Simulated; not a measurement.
Single-point calculation of MnCuO2

- system: MnCuO2 (4 atoms in the cell)
- method: DFT PBE+U, scalar-relativistic, plane waves, PAW, Ueff = 4.9 eV on Mn d; Ueff = 2 eV on Cu d, spin-polarised

The structure derives from an entry of the Crystallography Open Database. It belongs to a series of runs on one base structure; here: coarse mesh, to find the state of the open shells. Figures and captions count atoms from 1; the log counts them from 0 in places.

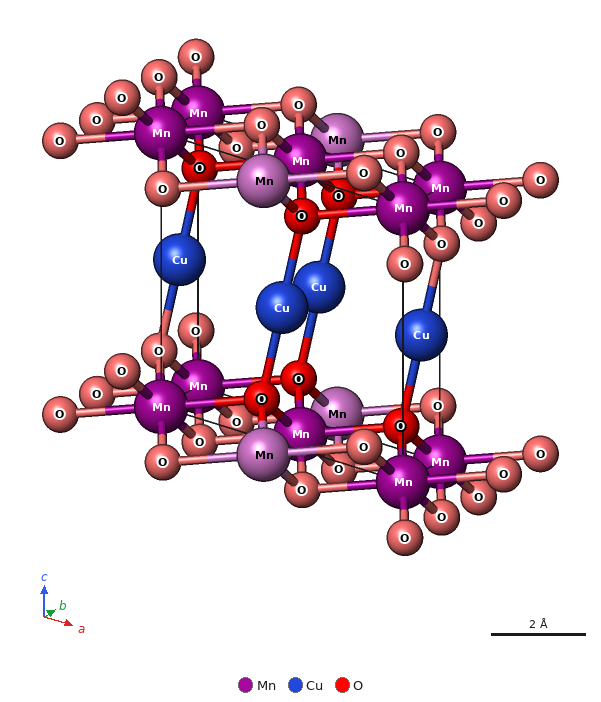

The structure as given in the input (ball-and-stick view of the cell 2 times as large as that of the calculation, set on its symmetry axes, seen slightly off an axis; neighbours outside the cell are drawn fainter).

### Results in brief

- outcome: converged
- space group (tolerance 0.01 Å): C2/m (12)
- electrons treated: 46
- free energy: −11654.7323 eV
- Fermi energy: 11.523 eV
- gap on the k-point mesh: 0.27 eV
- net moment of the cell: 4.00 μB
- integrated absolute moment: 4.12 μB
- pressure: 27.65 GPa
- largest force (length of the vector): 7.093 eV/Å
- hardware: 4 threads of Intel Xeon @ 2.50GHz (Skylake/Cascade Lake), 189 GiB of memory available, shared host
- wall time: 7 s (CPU time 22 s)
- peak memory: 0.47 GiB

### Remarks

The k-point mesh is coarse (a preliminary or cheap run), so energies and forces are approximate.

### The input
```yaml
crystal:
  lattice:
    - [2.7650002498, -1.4420001303, 0.0]
    - [2.7650002498, 1.4420001303, 0.0]
    - [-1.4867101344, 0.0, 5.7075505156]
  atoms:
    - { symbol: Mn, position: [0.0, 0.0, 0.0], spin: 5.0 }
    - { symbol: Cu, position: [0.5, 0.5, 0.5], spin: 1.0 }
    - { symbol: O, position: [0.416, 0.416, 0.143] }
    - { symbol: O, position: [0.584, 0.584, 0.857] }
basis:
  ecutwfc: 420
  ecutrho_ratio: 4
kpoints:
  mp_grid: { grid: [5, 5, 3] }
hamiltonian:
  xc: pbe
  hubbard:
    sites:
      - { species: Mn, l: d, u_eff: 4.9 }
      - { species: Cu, l: d, u_eff: 2.0 }
scf:
  occupations: { method: gaussian, width: 0.05 }
output:
  forces: true
  stress: true
  eigenvalues: true
  populations: true
  hubbard: { sites: [{ species: Mn, l: d }, { species: Cu, l: d }] }
magnetization:
  spin_polarized: true
```

Command:
```bash
dft run input.yaml --threads 4 --pin off --max-ram 9216MiB --backend cpu --events-out ev --progress --plain --runs-dir out
```

### The program's output
```
Mn: projections on atomic orbitals take those of the free atom [Ne] 3s2 3p6 3d5 4s2, of charge +0.00 (hamiltonian.pseudopotentials.projection_atoms); the dataset's partial waves leave at most 9.0e-7 of an orbital's norm unspanned inside its sphere
Cu: projections on atomic orbitals take those of the free atom [Ne] 3s2 3p6 3d10 4s1, of charge +0.00 (hamiltonian.pseudopotentials.projection_atoms); the dataset's partial waves leave at most 2.0e-6 of an orbital's norm unspanned inside its sphere
O: projections on atomic orbitals take those of the free atom [He] 2s2 2p4, of charge +0.00 (hamiltonian.pseudopotentials.projection_atoms); the dataset's partial waves leave at most 1.9e-8 of an orbital's norm unspanned inside its sphere
Engine: dft, x86_64-unknown-linux-gnu
Pseudopotentials: kind: paw
Pseudopotential: Mn, paw, valence charge 15, recommended cutoff 420 eV (normal), Mn.paw
Pseudopotential: Cu, paw, valence charge 19, recommended cutoff 420 eV (normal), Cu.paw
Pseudopotential: O, paw, valence charge 6, recommended cutoff 420 eV (normal), O.paw
Functional definition: PBE
  parameter kappa = 0.804
  parameter beta = 0.06672455060314922
  exchange = pbe_x(kappa = kappa, mu = beta*pi^2/3)
  correlation = pbe_c(beta = beta)
Crystal: 4 atoms, lattice volume = 45.513 Å³
Basis set: ecut = 420 eV, 883 PW (Γ), exchange–correlation on 48×48×80 points (8 copies of the dense FFT grid, shifted against one another)
Bands: 32, of which v1, the nominal top of the filled ones, is band 23 counted from 1 (22 counted from 0)
Symmetry: 4 space group operations
Space group: C2/m (ITA 12), of the structure as read, at distance tolerance 3.6e-5 Å
Magnetic group: BNS 12.58 (UNI 65), of the structure as read, at distance tolerance 3.6e-5 Å
k-points: 24 of 75
Non-local potential: Mn, projectors of the file, l = 0: 3, l = 1: 2, l = 2: 3, l = 3: 1
Non-local potential: Cu, projectors of the file, l = 0: 3, l = 1: 2, l = 2: 3, l = 3: 1
Non-local potential: O, projectors of the file, l = 0: 2, l = 1: 2, l = 2: 1
PAW form: soft (Blöchl's): semilocal exchange-correlation on the pseudo side does not see the compensation charge
PAW one-centre angular grid: Mn, 590 points (default); XC on 64 Gauss nodes
PAW one-centre angular grid: Cu, 590 points (default); XC on 64 Gauss nodes
PAW one-centre angular grid: O, 110 points (default); XC on 64 Gauss nodes
Initial density: superposition of atomic densities (chi_scale 0.1, normalization cell, long waves kept (reshape's long-wave potential 0.39 eV rms))
Starting moments: Σ|m| = 6 μB on 2 of 4 sites
Initial wavefunctions: pseudopotential atomic-orbital guess
Functional: x = pbe(κ = 0.804, μ = 0.2195149727645171), c = pbe(β = 0.06672455060314922)
SCF iter   1: F=—  HF=-11653.802609 eV  |F-HF|=—  |Δ(HF+E_count)|=         —  Δρ=1.09e-1 (↑7.23e-2 ↓1.09e-1)  dr2=3.85e0  dr2_m=2.44e0  M=4.000 μB ∫|m|=4.523 μB  β_m=0.30  ethr=3.10e-3  ⟨swp⟩=5.5  Hψ=5525  notcnv=0  defer=13
preconditioner: auto → none  [insulator: Δε(μ)=0.068 eV  Ē_g=13.397 eV  σ=0.050 eV  W_gap=0.62  n_scr=16 (ndim 8)  ℏωp=30.1 eV  f_vac=0.001  D(μ)=0.66/eV (n_scr^D=2)  ε∞_Penn≈6.1]
SCF iter   2: F=—  HF=-11653.701631 eV  |F-HF|=—  |Δ(HF+E_count)|=   1.01e-1  Δρ=7.44e-2 (↑7.44e-2 ↓5.58e-2)  dr2=4.98e-1  dr2_m=1.58e0  M=4.000 μB ∫|m|=4.420 μB  β_m=0.30  ethr=3.10e-3  ⟨swp⟩=3.0  Hψ=3479  notcnv=0  defer=121
preconditioner: auto → Kerker (q_TF=auto, 2.733 Å⁻¹)  [metal: Δε(μ)=0.035 eV  Ē_g=13.555 eV  σ=0.050 eV  W_gap=0.38  n_scr=16 (ndim 8)  ℏωp=30.1 eV  f_vac=0.008  D(μ)=0.82/eV (n_scr^D=2)]
spin=Collinear: Kerker preconditioning applied to the charge; magnetization (m = ρ↑ − ρ↓) channel mixes plain (no charge-response kernel on spin).
SCF iter   3: F=—  HF=-11654.115809 eV  |F-HF|=—  |Δ(HF+E_count)|=   4.14e-1  Δρ=5.01e-2 (↑5.01e-2 ↓4.43e-2)  dr2=1.96e-1  dr2_m=8.36e-1  M=4.000 μB ∫|m|=4.364 μB  β_m=0.30  ethr=1.08e-3  ⟨swp⟩=2.7  Hψ=2383  notcnv=0  defer=122
SCF iter   4: F=—  HF=-11654.394937 eV  |F-HF|=—  |Δ(HF+E_count)|=   2.79e-1  Δρ=3.50e-2 (↑3.50e-2 ↓3.11e-2)  dr2=5.94e-2  dr2_m=4.38e-1  M=4.000 μB ∫|m|=4.325 μB  β_m=0.30  ethr=4.25e-4  ⟨swp⟩=2.6  Hψ=2762  notcnv=0  defer=133
SCF iter   5: F=—  HF=-11654.527422 eV  |F-HF|=—  |Δ(HF+E_count)|=   1.32e-1  Δρ=2.68e-2 (↑2.68e-2 ↓2.33e-2)  dr2=3.29e-2  dr2_m=2.58e-1  M=4.000 μB ∫|m|=4.285 μB  β_m=0.30  ethr=1.29e-4  ⟨swp⟩=2.0  Hψ=1957  notcnv=0  defer=133
SCF iter   6: F=—  HF=-11654.604857 eV  |F-HF|=—  |Δ(HF+E_count)|=   7.74e-2  Δρ=1.88e-2 (↑1.88e-2 ↓1.88e-2)  dr2=6.98e-3  dr2_m=1.46e-1  M=4.000 μB ∫|m|=4.255 μB  β_m=0.30  ethr=7.15e-5  ⟨swp⟩=2.5  Hψ=2421  notcnv=0  defer=133
SCF iter   7: F=—  HF=-11654.651914 eV  |F-HF|=—  |Δ(HF+E_count)|=   4.71e-2  Δρ=1.53e-2 (↑1.34e-2 ↓1.53e-2)  dr2=3.18e-3  dr2_m=8.56e-2  M=4.000 μB ∫|m|=4.230 μB  β_m=0.30  ethr=1.52e-5  ⟨swp⟩=2.1  Hψ=2499  notcnv=0  defer=133
Mixer restart at iter 7: flushing history
spin-set hold released at iteration 7 (site moments contracting): the magnetisation degrees of freedom join the quasi-Newton model from the next iteration; the mixer history was flushed
SCF iter   8: F=—  HF=-11654.680755 eV  |F-HF|=—  |Δ(HF+E_count)|=   2.88e-2  Δρ=1.15e-2 (↑1.12e-2 ↓1.15e-2)  dr2=2.16e-3  dr2_m=5.35e-2  M=4.000 μB ∫|m|=4.209 μB  β_m=0.61  ethr=6.92e-6  ⟨swp⟩=2.2  Hψ=2296  notcnv=0  defer=133
SCF iter   9: F=—  HF=-11654.730925 eV  |F-HF|=—  |Δ(HF+E_count)|=   5.02e-2  Δρ=3.29e-3 (↑1.50e-3 ↓3.29e-3)  dr2=3.16e-3  dr2_m=1.76e-3  M=4.000 μB ∫|m|=4.135 μB  β_m=0.64  ethr=4.69e-6  ⟨swp⟩=2.3  Hψ=2863  notcnv=0  defer=133
SCF iter  10: F=—  HF=-11654.732023 eV  |F-HF|=—  |Δ(HF+E_count)|=   1.10e-3  Δρ=1.88e-3 (↑1.88e-3 ↓1.30e-3)  dr2=1.12e-3  dr2_m=6.83e-4  M=4.000 μB ∫|m|=4.121 μB  β_m=0.74  ethr=4.69e-6  ⟨swp⟩=2.0  Hψ=2761  notcnv=0  defer=138
SCF iter  11: F=—  HF=-11654.732749 eV  |F-HF|=—  |Δ(HF+E_count)|=   7.27e-4  Δρ=1.48e-3 (↑1.48e-3 ↓1.17e-3)  dr2=1.74e-3  dr2_m=1.24e-4  M=4.000 μB ∫|m|=4.114 μB  β_m=0.57  ethr=2.43e-6  ⟨swp⟩=2.0  Hψ=2790  notcnv=0  defer=141
SCF iter  12: F=—  HF=-11654.732346 eV  |F-HF|=—  |Δ(HF+E_count)|=   4.03e-4  Δρ=2.03e-4 (↑1.53e-4 ↓2.03e-4)  dr2=4.33e-5  dr2_m=8.84e-6  M=4.000 μB ∫|m|=4.110 μB  β_m=0.77  ethr=2.43e-6  ⟨swp⟩=2.0  Hψ=2486  notcnv=0  defer=142
SCF iter  13: F=—  HF=-11654.732348 eV  |F-HF|=—  |Δ(HF+E_count)|=   1.63e-6  Δρ=8.56e-5 (↑8.29e-5 ↓8.56e-5)  dr2=1.71e-5  dr2_m=6.07e-7  M=4.000 μB ∫|m|=4.109 μB  β_m=0.89  ethr=9.42e-8  ⟨swp⟩=1.8  Hψ=1901  notcnv=0  defer=142
SCF iter  14: F=—  HF=-11654.732346 eV  |F-HF|=—  |Δ(HF+E_count)|=   1.90e-6  Δρ=6.30e-5 (↑6.30e-5 ↓5.19e-5)  dr2=8.23e-6  dr2_m=3.23e-8  M=4.000 μB ∫|m|=4.108 μB  β_m=0.94  ethr=3.71e-8  ⟨swp⟩=2.3  Hψ=2049  notcnv=0  defer=142
SCF iter  15: F=—  HF=-11654.732345 eV  |F-HF|=—  |Δ(HF+E_count)|=   1.17e-6  Δρ=2.32e-5 (↑2.32e-5 ↓2.03e-5)  dr2=9.43e-7  dr2_m=2.11e-8  M=4.000 μB ∫|m|=4.108 μB  β_m=0.83  ethr=1.79e-8  ⟨swp⟩=1.1  Hψ=1395  notcnv=0  defer=142
SCF iter  16: F=—  HF=-11654.732345 eV  |F-HF|=—  |Δ(HF+E_count)|=   2.74e-7  Δρ=1.22e-5 (↑1.22e-5 ↓7.33e-6)  dr2=1.68e-7  dr2_m=5.02e-9  M=4.000 μB ∫|m|=4.108 μB  β_m=0.88  ethr=2.05e-9  ⟨swp⟩=2.3  Hψ=2201  notcnv=0  defer=142
iter 17 met the thresholds in force, and the SCF goes on: an eigenvalue changes by 0.51 meV, over its tolerance of 0.50 meV (output.eigenvalues, Limitations)
SCF iter  17: F=-11654.732345 eV  HF=-11654.732345 eV  |F-HF|=1.17e-8  |Δ(HF+E_count)|=   1.60e-8  Δρ=3.90e-6 (↑3.50e-6 ↓3.90e-6)  dr2=1.62e-8  dr2_m=2.17e-9  M=4.000 μB ∫|m|=4.108 μB  β_m=0.94  ethr=2.17e-10  ⟨swp⟩=8.2  Hψ=5526  notcnv=0
SCF iter  18: F=-11654.732345 eV  HF=-11654.732345 eV  |F-HF|=3.87e-9  |Δ(HF+E_count)|=   1.45e-9  Δρ=2.38e-6 (↑2.08e-6 ↓2.38e-6)  dr2=5.71e-9  dr2_m=1.21e-10  M=4.000 μB ∫|m|=4.108 μB  ethr=3.53e-11  ⟨swp⟩=2.0  Hψ=4137  notcnv=0
SCF 1 converged in 18 iterations: F = -11654.732345 eV  dr2 = 5.71e-9
  greatest PAW one-centre occupation: 1.002 electrons in one spin orbital (limit 2), on the Mn atom at site 0 (counted from 0), in its partial waves of l = 1
```

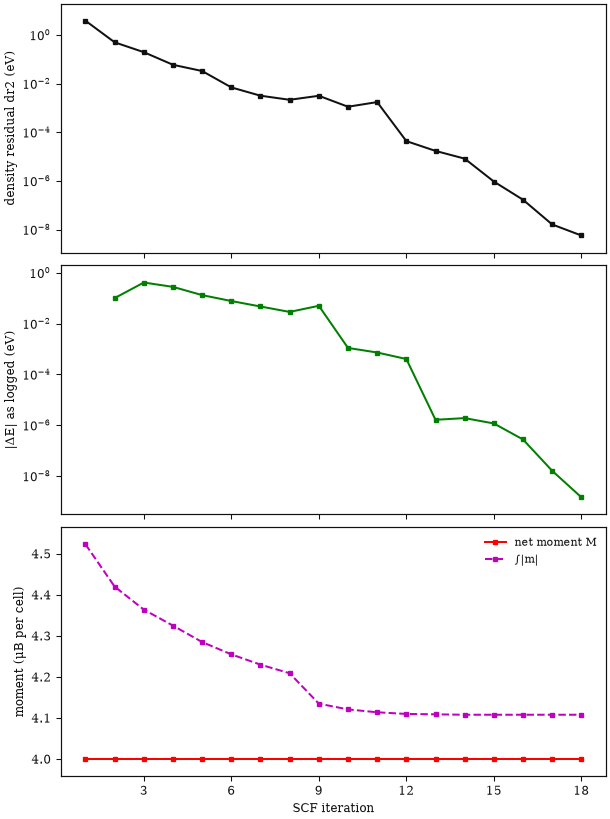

Convergence of the self-consistent field: density residual dr2, size of the energy change and magnetic moment against the SCF iteration. The residual falls almost steadily, with no more than small rises. The net moment stays at 4.0 μB per cell.

```
SCF converged after 18 iterations
an eigenvalue changed by more than its tolerance at an iteration that met the thresholds in force, so the SCF went on 1 time: the last check found none over its tolerance
Magnetization: 4.0000 μB (25.0000 up, 21.0000 down)
Absolute magnetization: 4.1165 μB (∫|ρ↑−ρ↓|, with the PAW one-centre terms)
Spin contamination: 0.0439 ħ² per cell (⟨S²⟩ above its minimum at these occupations)
Per-site moments (μB) at R_I (Å): [(3.1360873070826654, 0.7383640142807105), (0.016200727533309967, 0.8409521165516802), (0.025585463243722236, 0.7383640142807105), (0.025585463243722403, 0.7383640142807105)]
Free energy (F): -11654.732345 eV
Harris-Foulkes:  -11654.732345 eV  (|F-HF|=3.87e-9)
Internal energy: -11654.732344 eV  (E = F + TS)
E sigma→0 (E₀):  -11654.732344 eV
Entropy (-TS):   -0.000000 eV (-0.000 meV/atom)
Fermi energy:    11.522702 eV
--- Per-component energies (eV) ---
  E_band       = -758.590953
  E_kinetic    = 955.207777
  E_local      = -7706.137301  (includes V_loc(G=0)·N_el)
  E_nonlocal   = 742.122641
  E_hartree    = 3274.659597
  E_xc         = -348.653902
  E_vxc        = -446.521285  (∫ρ·V_xc dr)
  E_hubbard    = 2.252276  (on-site DFT+U / exact-exchange correction)
  E_vhub       = -17.666477  (the Hubbard potential's part of the band-sum identity)
  E_paw        = -3287.650756  (= ΣΔE_a)
  E_vpaw       = -834.916018  (= ΣTr[D̂ρ^β])
  E_aug_tail   = 0.005294  (compensation charges beyond the density's cutoff)
  E_ewald      = -5286.537970
  E_smearing   = -0.000000  (= −TS)
  E_closure    = 0.000000  (closes the sum)
  Σ components = -11654.732345   (vs F -11654.732345, Δ=0.00e0)
--- Forces (eV/Å), atoms counted from 1 ---
  atom   1  Mn     0.00000000     0.00000000     0.00000000
  atom   2  Cu     0.00000000     0.00000000     0.00000000
  atom   3  O     -2.94716577     0.00000000     6.45150000
  atom   4  O      2.94716577     0.00000000    -6.45150000
  max |Σ_I F_I| component: 8.88e-16 eV/Å
--- Stress (GPa, compression-positive) ---
       25.667922       0.000000     -16.108891
        0.000000      44.021149       0.000000
      -16.108885       0.000000      13.275557
  P = ⅓ Tr σ = 27.6549 GPa (276.549 kbar)
--- Band table (eV; the first three rows and the last of 48) ---
  k-point 0 ↑: bands = ["-100.5490", "-70.8574", "-57.9992", "-57.9368", "-57.9004", "-39.7029", "-39.6273", "-39.4013", "-9.7026", "-6.9304", "1.9559", "3.1129", "3.7125", "5.9107", "5.9670", "7.0616", "7.4207", "8.0337", "8.0840", "8.1214", "8.3801", "8.4519", "8.5910", "8.9951", "11.3863", "12.0285", "14.8292", "17.3432", "19.8420", "22.2953", "25.8429", "26.2897"]
  k-point 1 ↑: bands = ["-100.5488", "-70.8571", "-57.9993", "-57.9368", "-57.9004", "-39.7029", "-39.6273", "-39.4013", "-9.6657", "-7.0101", "2.2237", "3.2180", "3.7319", "5.8933", "5.9733", "6.1426", "7.2513", "7.7465", "8.0331", "8.0809", "8.3791", "8.8132", "8.9948", "9.4005", "11.2599", "12.6411", "14.7570", "16.4184", "19.6064", "23.3825", "25.7946", "25.9600"]
  k-point 2 ↑: bands = ["-100.5485", "-70.8524", "-57.9988", "-57.9414", "-57.9012", "-39.6985", "-39.6778", "-39.4055", "-9.1981", "-7.1557", "2.5638", "3.4072", "3.8888", "5.1391", "5.2693", "7.0182", "7.8419", "7.9756", "8.2316", "8.3244", "8.4038", "8.4390", "8.5127", "9.2796", "10.7591", "12.3381", "13.7250", "18.3767", "20.8330", "22.8653", "23.4853", "24.1990"]
  k-point 23 ↓: bands = ["-100.5364", "-66.6474", "-57.9837", "-57.9351", "-57.8912", "-35.8514", "-35.8306", "-34.8611", "-8.1029", "-7.3048", "4.3804", "4.7517", "5.6666", "5.9691", "7.3071", "7.4995", "7.9534", "8.5155", "8.6134", "8.9577", "9.9378", "13.8358", "14.6542", "14.9717", "15.0741", "15.4723", "15.6498", "16.9416", "20.3075", "21.6766", "22.5481", "24.9595"]
Occupation matrices written to [file]
--- Löwdin populations: 4 sites ---
  site symbol       q [e]    m [muB]
     0     Mn     13.6130     3.7869
     1     Cu     18.5080     0.0434
     2      O      6.8481     0.0664
     3      O      6.8481     0.0664
  spilling = 0.003974 (of n_electrons = 46.000000)
--- Occupation matrices: 2 shells (run DFT+U table (all-electron-ortho-atomic); ε = 1.60e-3) ---
  Mn0 d_3D: site group C2h (2/m)
  Mn0 d_3D up     Tr n = 4.4166  λ = 0.469 0.968 0.992 0.992 0.996  [yz 0.63 Bg(1.00) | x2-y2 0.59 Ag(1.00) | 2× xy 0.32 Ag(0.50) | x2-y2 0.39 Ag(1.00)]
  Mn0 d_3D dn     Tr n = 0.6513  λ = 0.060 0.074 0.080 0.143 0.295  [z2 0.68 Ag(1.00) | xz 0.53 Ag(1.00) | xy 0.63 Bg(1.00) | x2-y2 0.70 Ag(1.00) | yz 0.63 Bg(1.00)]
  Cu1 d_3D: site group C2h (2/m)
  Cu1 d_3D up     Tr n = 4.8796  λ = 0.896 0.994 0.995 0.996 0.998  [z2 1.00 Ag(1.00) | 4× yz 0.25 Ag(0.50)]
  Cu1 d_3D dn     Tr n = 4.8749  λ = 0.891 0.994 0.995 0.997 0.997  [z2 1.00 Ag(1.00) | 2× x2-y2 0.50 Ag(0.50) | 2× xz 0.50 Ag(0.50)]
  Tr n, λ and their labels are of the run-group-symmetrised matrices; stabiliser: 4 of 8 elements of G0×{1,Θ} (closed), max defect 1.3e-15 at τ = 3.4e-4
```

### File populations.tsv
```
# site	symbol	l	j	q_up	q_dn
# orbitals = lowdin
# n_electrons = 46.000000
# spilling = 0.003974
# projection_atom_Mn: [Ne] 3s2 3p6 3d5 4s2
# projection_atom_Cu: [Ne] 3s2 3p6 3d10 4s1
# projection_atom_O: [He] 2s2 2p4
0	Mn	0_3S	-	0.999285	0.999359
0	Mn	0_4S	-	0.243450	0.191603
0	Mn	1_3P	-	2.997868	2.997530
0	Mn	2_3D	-	4.459351	0.724533
1	Cu	0_3S	-	0.999249	0.999246
1	Cu	0_4S	-	0.395174	0.356465
1	Cu	1_3P	-	2.999537	2.999510
1	Cu	2_3D	-	4.881732	4.877055
2	O	0_2S	-	0.901415	0.886041
2	O	1_2P	-	2.555852	2.504816
3	O	0_2S	-	0.901415	0.886041
3	O	1_2P	-	2.555852	2.504816
```

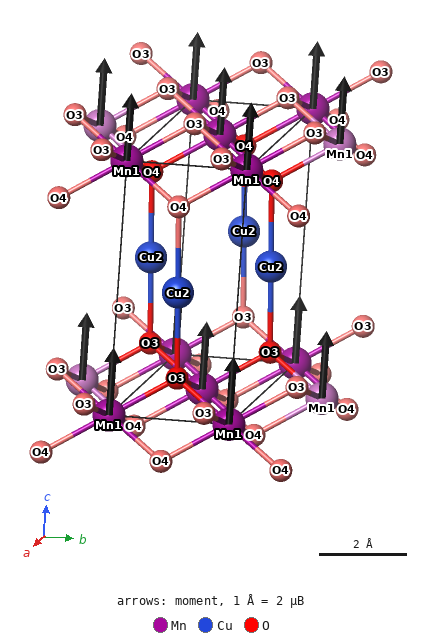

Magnetic moments of the sites as black arrows (ball-and-stick view of the cell 2 times as large as that of the calculation, set on its symmetry axes, seen slightly off an axis; neighbours outside the cell are drawn fainter; atoms are numbered from 1 in the order of the input); small moments hardly show. The run is collinear, so the axis drawn is arbitrary. Site moments: Mn1 (3.14 μB). They are counted near the atoms and needn't add up to the moment of the cell.

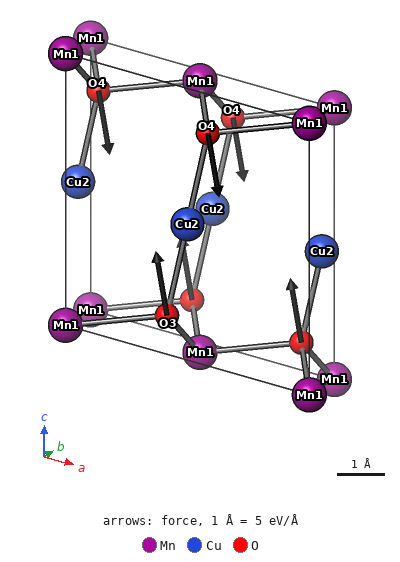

Forces on the atoms as black arrows (ball-and-stick view of the cell 2 times as large as that of the calculation, set on its symmetry axes, seen slightly off an axis; atoms are numbered from 1 in the order of the input). The largest act on O3, O4 (7.09 eV/Å). 
